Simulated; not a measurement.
Geometry relaxation, with input and output: Si3H6F2

The run: geometry relaxation of Si3H6F2. Method and program: RKS PBE0-D4/def2-TZVP.

Figures and captions count atoms from 1; the log counts them from 0 in places.

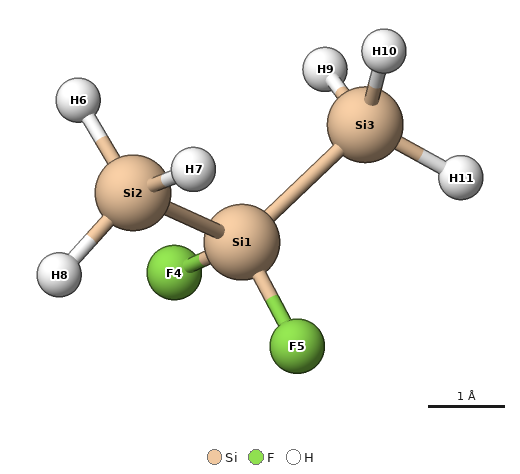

*The input geometry (ball-and-stick view, seen at a tilt; atoms are numbered from 1 in the order of the input).*

## Key numbers

```tsv
quantity	value
outcome	converged
total energy	−29155.7845 eV
mean-field energy	−29155.5571 eV
dispersion energy	−0.2275 eV
SCF solution under orbital rotations	stable
largest force (length of the vector) at the end	0.002 eV/Å
dipole moment	1.59 D
hardware	4 CPU threads and a GPU, shared host
wall time	27 s (CPU time 33 s)
peak memory	1.1 GiB
```

## Input file
```yaml
crystal:
  periodic: [false, false, false]
  atoms:
    - {symbol: Si, position_ang: [0.100066, 0.173756, -1.768031]}
    - {symbol: Si, position_ang: [1.794492, -1.450023, -1.645901]}
    - {symbol: Si, position_ang: [-1.959306, -0.319138, -0.733145]}
    - {symbol: F, position_ang: [-0.178848, 0.493106, -3.310892]}
    - {symbol: F, position_ang: [0.677838, 1.555903, -1.164971]}
    - {symbol: H, position_ang: [1.281526, -2.698815, -2.269136]}
    - {symbol: H, position_ang: [2.126821, -1.715045, -0.222757]}
    - {symbol: H, position_ang: [3.004983, -0.986771, -2.372511]}
    - {symbol: H, position_ang: [-2.884253, -0.859253, -1.763934]}
    - {symbol: H, position_ang: [-1.738567, -1.356884, 0.308223]}
    - {symbol: H, position_ang: [-2.534147, 0.902179, -0.114528]}
basis:
  gaussian: {orbitals: def2-TZVP}
hamiltonian: {xc: pbe0, dispersion: d4}
relax: {f_tol: 0.005, max_steps: 200}
```

Command:
```bash
dft run in.yaml --threads 4 --pin off --events-out ev --progress --plain --max-ram 66560MiB --backend cuda --devices 0, --max-vram 37GiB
```

## Log
```
Functional definition: PBE0
  name "PBE0"
  cite "Adamo & Barone, J. Chem. Phys. 110, 6158 (1999) doi:10.1063/1.478522"
  cite "Perdew, Burke & Ernzerhof, Phys. Rev. Lett. 77, 3865 (1996) doi:10.1103/PhysRevLett.77.3865"
  parent pbe
  parameter a = 0.25
  parameter kappa = 0.804
  parameter beta = 0.06672455060314922
  exchange = (1 - a)*pbe_x(kappa = kappa, mu = beta*pi^2/3) + a*exact_x
  correlation = pbe_c(beta = beta)
1380 factors; their error is unknown
mean field evaluation 1: about -29152.7595 eV, gradient 4.3e1 eV
mean field evaluation 2: about -29149.3984 eV, gradient 6.7e1 eV
mean field evaluation 4: about -29155.4074 eV, gradient 1.2e0 eV
mean field evaluation 8: about -29155.4101 eV, gradient 2.1e-2 eV
mean field evaluation 16: about -29155.5310 eV, gradient 2.9e-5 eV
mean field -29155.53095545 eV, -1071.4460002843 hartree, gradient 2.9e-5 eV, S^2 0.000000; 0 other end points of the search recorded, 0 dependent functions left out
the calculation of the forces begins
reference -29155.53099328 eV, -1071.4460016742 hartree; 33, 33 occupied and 176, 176 virtual orbitals, 1380 factors
relax step   1: F+E_penalty+E_count = -29155.75797334 eV  Δ(F+E_penalty+E_count) = +0.000e0 eV  max|allowed force component| = 4.729e-1 eV/Å  Δτ_max = 0.0000 Å  (26 SCF iters, accepted)
these checks for a lower state are left out or cut short: starts, cluster_reference, orbital_swaps, neighbouring_geometries, increment
1380 factors; their error is unknown
mean field -29155.53508222 eV, -1071.4461519402 hartree, gradient 2.6e-5 eV, S^2 0.000000; 0 other end points of the search recorded, 0 dependent functions left out
[... from here on the field's lines of each further geometry are left out, up to the last ...]
relax step   2: F+E_penalty+E_count = -29155.76217759 eV  Δ(F+E_penalty+E_count) = -4.204e-3 eV  max|allowed force component| = 3.321e-1 eV/Å  Δτ_max = 0.0252 Å  (29 SCF iters, accepted)
relax step   3: F+E_penalty+E_count = -29155.76520826 eV  Δ(F+E_penalty+E_count) = -3.031e-3 eV  max|allowed force component| = 9.226e-2 eV/Å  Δτ_max = 0.0339 Å  (30 SCF iters, accepted)
relax step   4: F+E_penalty+E_count = -29155.76794097 eV  Δ(F+E_penalty+E_count) = -2.733e-3 eV  max|allowed force component| = 7.607e-2 eV/Å  Δτ_max = 0.1409 Å  (29 SCF iters, accepted)
relax step   5: F+E_penalty+E_count = -29155.77527194 eV  Δ(F+E_penalty+E_count) = -7.331e-3 eV  max|allowed force component| = 2.121e-2 eV/Å  Δτ_max = 0.1149 Å  (29 SCF iters, accepted)
relax step   6: F+E_penalty+E_count = -29155.76810310 eV  Δ(F+E_penalty+E_count) = +7.169e-3 eV  max|allowed force component| = 3.609e-1 eV/Å  Δτ_max = 0.1960 Å  (28 SCF iters, rejected (line search))
relax step   7: F+E_penalty+E_count = -29155.77795399 eV  Δ(F+E_penalty+E_count) = -2.682e-3 eV  max|allowed force component| = 3.177e-2 eV/Å  Δτ_max = 0.0928 Å  (28 SCF iters, accepted)
relax step   8: F+E_penalty+E_count = -29155.77926289 eV  Δ(F+E_penalty+E_count) = -1.309e-3 eV  max|allowed force component| = 7.865e-2 eV/Å  Δτ_max = 0.0975 Å  (29 SCF iters, accepted)
relax step   9: F+E_penalty+E_count = -29155.78099093 eV  Δ(F+E_penalty+E_count) = -1.728e-3 eV  max|allowed force component| = 8.685e-2 eV/Å  Δτ_max = 0.0476 Å  (28 SCF iters, accepted)
relax step  10: F+E_penalty+E_count = -29155.78280188 eV  Δ(F+E_penalty+E_count) = -1.811e-3 eV  max|allowed force component| = 4.373e-3 eV/Å  Δτ_max = 0.0501 Å  (28 SCF iters, accepted)
relax step  11: F+E_penalty+E_count = -29155.78375532 eV  Δ(F+E_penalty+E_count) = -9.534e-4 eV  max|allowed force component| = 1.448e-2 eV/Å  Δτ_max = 0.0731 Å  (28 SCF iters, accepted)
relax step  12: F+E_penalty+E_count = -29155.78337211 eV  Δ(F+E_penalty+E_count) = +3.832e-4 eV  max|allowed force component| = 9.417e-2 eV/Å  Δτ_max = 0.1273 Å  (29 SCF iters, rejected (line search))
relax step  13: F+E_penalty+E_count = -29155.78412562 eV  Δ(F+E_penalty+E_count) = -3.703e-4 eV  max|allowed force component| = 4.147e-2 eV/Å  Δτ_max = 0.0622 Å  (28 SCF iters, accepted)
relax step  14: F+E_penalty+E_count = -29155.78417606 eV  Δ(F+E_penalty+E_count) = -5.044e-5 eV  max|allowed force component| = 4.135e-2 eV/Å  Δτ_max = 0.0572 Å  (28 SCF iters, accepted)
relax step  15: F+E_penalty+E_count = -29155.78438441 eV  Δ(F+E_penalty+E_count) = -2.084e-4 eV  max|allowed force component| = 1.659e-2 eV/Å  Δτ_max = 0.0119 Å  (29 SCF iters, accepted)
relax step  16: F+E_penalty+E_count = -29155.78445653 eV  Δ(F+E_penalty+E_count) = -7.211e-5 eV  max|allowed force component| = 1.147e-3 eV/Å  Δτ_max = 0.0106 Å  (24 SCF iters, accepted)
relax step  17: F+E_penalty+E_count = -29155.78448777 eV  Δ(F+E_penalty+E_count) = -3.125e-5 eV  max|allowed force component| = 9.695e-3 eV/Å  Δτ_max = 0.0150 Å  (29 SCF iters, accepted)
relax step  18: F+E_penalty+E_count = -29155.78450200 eV  Δ(F+E_penalty+E_count) = -1.422e-5 eV  max|allowed force component| = 1.345e-2 eV/Å  Δτ_max = 0.0129 Å  (28 SCF iters, accepted)
relax step  19: F+E_penalty+E_count = -29155.78450836 eV  Δ(F+E_penalty+E_count) = -6.364e-6 eV  max|allowed force component| = 7.421e-3 eV/Å  Δτ_max = 0.0074 Å  (22 SCF iters, accepted)
the calculation of the forces begins
reference -29155.55709170 eV, -1071.4469607737 hartree; 33, 33 occupied and 176, 176 virtual orbitals, 1380 factors
relax step  20: F+E_penalty+E_count = -29155.78451214 eV  Δ(F+E_penalty+E_count) = -3.784e-6 eV  max|allowed force component| = 1.822e-3 eV/Å  Δτ_max = 0.0057 Å  (23 SCF iters, accepted)
1380 factors; their error is unknown
mean field evaluation 160: about -29155.5571 eV, gradient 2.2e-4 eV
```

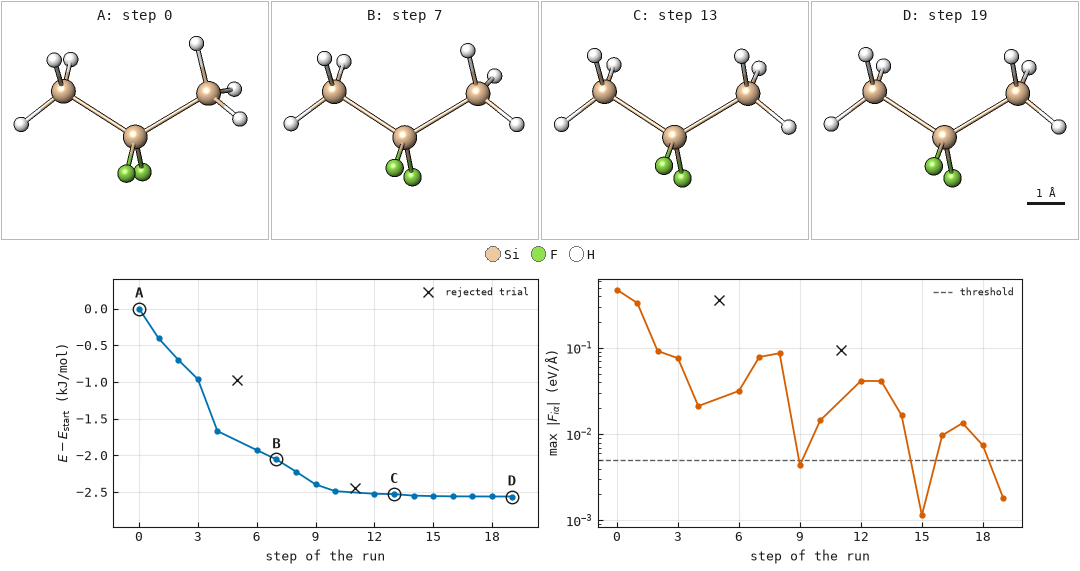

*Frames of the relaxation (ball-and-stick view, seen at a tilt) above the curves, on which the letters mark them (the first geometry is step 0 here and step 1 in the log).*

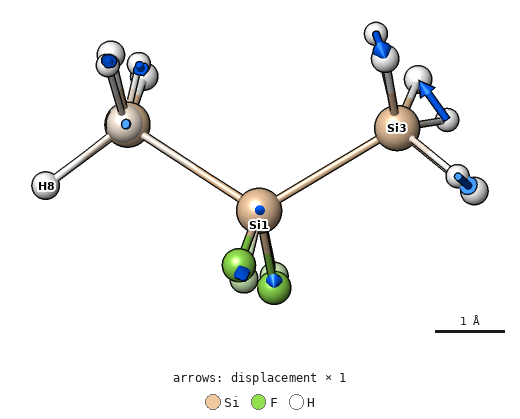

*Start (faint) and end (solid) with the displacements as blue arrows, at true length (ball-and-stick view, seen at a tilt). The two geometries are laid on each other by the best rigid fit.*

The largest move after the best rigid fit is that of H9, 0.73 Å. Largest moves by element: H 0.73 Å, F 0.31 Å, Si 0.13 Å. Among the contacts that change: Si1–F5 1.615 → 1.601 Å, Si1–Si3 2.357 → 2.350 Å. After 19 geometry steps the energy has fallen by 2.56 kJ/mol. The largest force component goes from 0.47 to 0.0018 eV/Å. The line search rejected the trial steps at points 5, 11 (counted from 0) and went back. (Atoms are counted from 1 in the order of the input.)

```
mean field -29155.55705438 eV, -1071.4469594022 hartree, gradient 1.5e-5 eV, S^2 0.000000; 1 other end points of the search recorded, 0 dependent functions left out
the calculation of the forces begins
reference -29155.55709170 eV, -1071.4469607737 hartree; 33, 33 occupied and 176, 176 virtual orbitals, 1380 factors
Total energy: -29155.78454947 eV, -1071.4553196924 hartree
Atom 0 at     0.139951     0.229356    -1.678674 Å, force     0.000737     0.001822     0.000911 eV/Å
Atom 1 at     1.740191    -1.490045    -1.761410 Å, force    -0.001488     0.000086    -0.000568 eV/Å
Atom 2 at    -1.936003    -0.311745    -0.718746 Å, force     0.000755    -0.000371    -0.000136 eV/Å
Atom 3 at    -0.113841     0.756285    -3.168753 Å, force     0.000401    -0.000958     0.000951 eV/Å
Atom 4 at     0.764156     1.462798    -0.871589 Å, force    -0.000417    -0.000330    -0.000484 eV/Å
Atom 5 at     1.189319    -2.622760    -2.551757 Å, force     0.000803    -0.000674     0.000043 eV/Å
Atom 6 at     2.018016    -1.957755    -0.377480 Å, force    -0.000239     0.000341    -0.000210 eV/Å
Atom 7 at     2.998084    -1.007234    -2.388429 Å, force    -0.000367     0.000286    -0.000038 eV/Å
Atom 8 at    -2.544766    -1.430364    -1.486387 Å, force    -0.000659     0.000006     0.000263 eV/Å
Atom 9 at    -1.718202    -0.752326     0.684712 Å, force    -0.000249     0.000031    -0.000645 eV/Å
Atom 10 at    -2.846299     0.862806    -0.739070 Å, force     0.000724    -0.000238    -0.000088 eV/Å
Dipole moment:    -0.063487    -0.301988     0.117242 e Å
```

## Trajectory as extended XYZ (Å, eV, eV/Å), 9 of the 20 frames kept, from step=1 to step=20
```
11
Properties=species:S:1:pos:R:3:forces:R:3 step=1 energy=-29155.75797
Si    0.1001    0.1738   -1.7680    0.1984   0.4729   0.1148
Si    1.7945   -1.4500   -1.6459   -0.0476   0.0171  -0.0410
Si   -1.9593   -0.3191   -0.7331    0.0515  -0.0185  -0.0534
F    -0.1788    0.4931   -3.3109   -0.0330  -0.0562  -0.0474
F     0.6778    1.5559   -1.1650   -0.1519  -0.3943  -0.0614
H     1.2815   -2.6988   -2.2691    0.0169  -0.0212   0.0083
H     2.1268   -1.7150   -0.2228    0.0033  -0.0036   0.0201
H     3.0050   -0.9868   -2.3725    0.0045  -0.0069   0.0053
H    -2.8843   -0.8593   -1.7639   -0.0164  -0.0010   0.0207
H    -1.7386   -1.3569    0.3082   -0.0062   0.0104   0.0282
H    -2.5341    0.9022   -0.1145   -0.0196   0.0012   0.0057
11
Properties=species:S:1:pos:R:3:forces:R:3 step=3 energy=-29155.76521
Si    0.1025    0.1875   -1.7830    0.0679   0.0923  -0.0009
Si    1.7813   -1.4506   -1.6607    0.0179  -0.0292   0.0010
Si   -1.9496   -0.3257   -0.7456   -0.0646   0.0102   0.0124
F    -0.1604    0.5411   -3.3224   -0.0256  -0.0205   0.0407
F     0.6796    1.5295   -1.1217   -0.0389  -0.0832  -0.0141
H     1.2868   -2.7193   -2.2601   -0.0101   0.0171   0.0000
H     2.1054   -1.6922   -0.2293   -0.0047   0.0041  -0.0039
H     3.0023   -1.0030   -2.3798    0.0000   0.0015  -0.0027
H    -2.8955   -0.8947   -1.7418    0.0260  -0.0135  -0.0025
H    -1.7203   -1.3300    0.3287    0.0286   0.0091  -0.0181
H    -2.5415    0.8965   -0.1420    0.0036   0.0120  -0.0120
11
Properties=species:S:1:pos:R:3:forces:R:3 step=6 energy=-29155.76810 accepted=F
Si    0.1272    0.2096   -1.6995    0.0144   0.0003   0.0131
Si    1.7673   -1.4815   -1.7237   -0.0259   0.0114   0.0001
Si   -1.9573   -0.3147   -0.7370   -0.2506  -0.0120   0.0676
F    -0.1251    0.6943   -3.2053    0.0095  -0.0085   0.0473
F     0.7366    1.4693   -0.9195   -0.0165  -0.0256  -0.0262
H     1.2168   -2.6935   -2.3888    0.0012   0.0172   0.0104
H     2.1357   -1.8226   -0.3225   -0.0166   0.0073  -0.0260
H     2.9735   -1.0165   -2.4580   -0.0082  -0.0016   0.0068
H    -2.6941   -1.2505   -1.6618    0.1608   0.2210   0.2498
H    -1.7265   -0.9998    0.5842   -0.0702   0.1514  -0.2874
H    -2.7635    0.9448   -0.5256    0.2021  -0.3609  -0.0554
11
Properties=species:S:1:pos:R:3:forces:R:3 step=8 energy=-29155.77926
Si    0.1291    0.2204   -1.7090    0.0295   0.0786  -0.0338
Si    1.7590   -1.4723   -1.7204   -0.0361  -0.0401   0.0176
Si   -1.9449   -0.3154   -0.7423   -0.0629  -0.0542   0.0312
F    -0.1274    0.6963   -3.2160    0.0051   0.0030   0.0033
F     0.7369    1.4877   -0.9407   -0.0150  -0.0169  -0.0045
H     1.1853   -2.6756   -2.3814    0.0183   0.0025   0.0030
H     2.0912   -1.8094   -0.3105    0.0076  -0.0085  -0.0082
H     2.9888   -1.0449   -2.4374   -0.0198   0.0163   0.0007
H    -2.6795   -1.2407   -1.6538    0.0462   0.0569   0.0662
H    -1.6848   -1.0138    0.5493   -0.0370   0.0364  -0.0483
H    -2.7632    0.9067   -0.4953    0.0641  -0.0741  -0.0273
11
Properties=species:S:1:pos:R:3:forces:R:3 step=11 energy=-29155.78376
Si    0.1374    0.2295   -1.6865    0.0010  -0.0144   0.0013
Si    1.7462   -1.4839   -1.7424   -0.0055   0.0010   0.0033
Si   -1.9410   -0.3167   -0.7329    0.0034   0.0027   0.0057
F    -0.1116    0.7427   -3.1819   -0.0012   0.0036  -0.0019
F     0.7530    1.4716   -0.8866    0.0012   0.0057   0.0027
H     1.1747   -2.6591   -2.4523    0.0015   0.0017  -0.0005
H     2.0769   -1.8775   -0.3469   -0.0013  -0.0009  -0.0049
H     2.9773   -1.0291   -2.4398   -0.0011   0.0016   0.0011
H    -2.5994   -1.3514   -1.5744    0.0029   0.0053   0.0106
H    -1.7123   -0.8731    0.6281   -0.0069   0.0075  -0.0145
H    -2.8105    0.8861   -0.6420    0.0060  -0.0138  -0.0029
11
Properties=species:S:1:pos:R:3:forces:R:3 step=13 energy=-29155.78413
Si    0.1403    0.2302   -1.6783    0.0189  -0.0201  -0.0077
Si    1.7442   -1.4865   -1.7520   -0.0049  -0.0035   0.0034
Si   -1.9394   -0.3155   -0.7292   -0.0415  -0.0006   0.0197
F    -0.1054    0.7551   -3.1703   -0.0090   0.0036   0.0021
F     0.7615    1.4637   -0.8697   -0.0058   0.0081   0.0053
H     1.1736   -2.6482   -2.4849    0.0039   0.0037   0.0018
H     2.0668   -1.9043   -0.3615   -0.0008  -0.0013  -0.0059
H     2.9796   -1.0219   -2.4352   -0.0018  -0.0003   0.0023
H    -2.5759   -1.3912   -1.5375    0.0186   0.0208   0.0106
H    -1.7254   -0.8188    0.6556    0.0035   0.0140  -0.0294
H    -2.8293    0.8765   -0.6945    0.0189  -0.0245  -0.0021
11
Properties=species:S:1:pos:R:3:forces:R:3 step=15 energy=-29155.78438
Si    0.1412    0.2292   -1.6730   -0.0029  -0.0166   0.0034
Si    1.7428   -1.4893   -1.7573   -0.0018   0.0003  -0.0045
Si   -1.9401   -0.3140   -0.7254   -0.0016   0.0045   0.0034
F    -0.1074    0.7619   -3.1618    0.0003  -0.0003  -0.0047
F     0.7632    1.4587   -0.8593    0.0039   0.0122   0.0066
H     1.1752   -2.6390   -2.5108    0.0028   0.0011   0.0007
H     2.0583   -1.9290   -0.3721   -0.0041   0.0027  -0.0033
H     2.9822   -1.0157   -2.4270   -0.0001  -0.0019   0.0021
H    -2.5550   -1.4162   -1.5127    0.0026   0.0071   0.0079
H    -1.7292   -0.7770    0.6727   -0.0038   0.0035  -0.0136
H    -2.8405    0.8693   -0.7311    0.0046  -0.0127   0.0020
11
Properties=species:S:1:pos:R:3:forces:R:3 step=18 energy=-29155.78450
Si    0.1407    0.2296   -1.6763    0.0033   0.0135  -0.0004
Si    1.7403   -1.4899   -1.7612    0.0032  -0.0030   0.0003
Si   -1.9367   -0.3122   -0.7205    0.0006  -0.0018  -0.0012
F    -0.1113    0.7592   -3.1658    0.0009  -0.0019   0.0049
F     0.7647    1.4617   -0.8662   -0.0046  -0.0093  -0.0062
H     1.1845   -2.6269   -2.5421    0.0007   0.0012   0.0004
H     2.0278   -1.9506   -0.3769   -0.0006   0.0004  -0.0013
H     2.9938   -1.0099   -2.3995   -0.0019  -0.0002   0.0011
H    -2.5449   -1.4292   -1.4908   -0.0008  -0.0014  -0.0016
H    -1.7219   -0.7552    0.6823    0.0011  -0.0012   0.0041
H    -2.8463    0.8626   -0.7405   -0.0018   0.0037  -0.0002
11
Properties=species:S:1:pos:R:3:forces:R:3 step=20 energy=-29155.78451
Si    0.1400    0.2294   -1.6787    0.0007   0.0018   0.0009
Si    1.7402   -1.4900   -1.7614   -0.0015   0.0001  -0.0006
Si   -1.9360   -0.3117   -0.7187    0.0008  -0.0004  -0.0001
F    -0.1138    0.7563   -3.1688    0.0004  -0.0010   0.0010
F     0.7642    1.4628   -0.8716   -0.0004  -0.0003  -0.0005
H     1.1893   -2.6228   -2.5518    0.0008  -0.0007   0.0000
H     2.0180   -1.9578   -0.3775   -0.0002   0.0003  -0.0002
H     2.9981   -1.0072   -2.3884   -0.0004   0.0003   0.0000
H    -2.5448   -1.4304   -1.4864   -0.0007   0.0000   0.0003
H    -1.7182   -0.7523    0.6847   -0.0002   0.0000  -0.0006
H    -2.8463    0.8628   -0.7391    0.0007  -0.0002  -0.0001
```

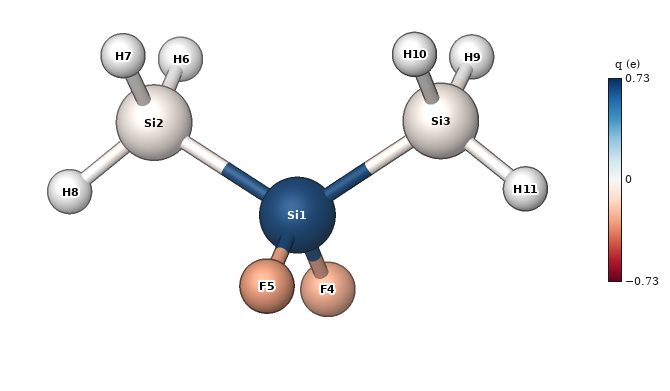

*Mulliken charges, as the colour of each atom (ball-and-stick view, seen at a tilt; atoms are numbered from 1 in the order of the input; Mulliken charges depend strongly on the basis).*

By element: Si −0.05 to +0.69, F −0.30 and H 0.00 e.

Hardware: one NVIDIA H100 GPU, with 4 threads of AMD EPYC 7R13. The machine and GPU were shared with other jobs. The program was a development build.
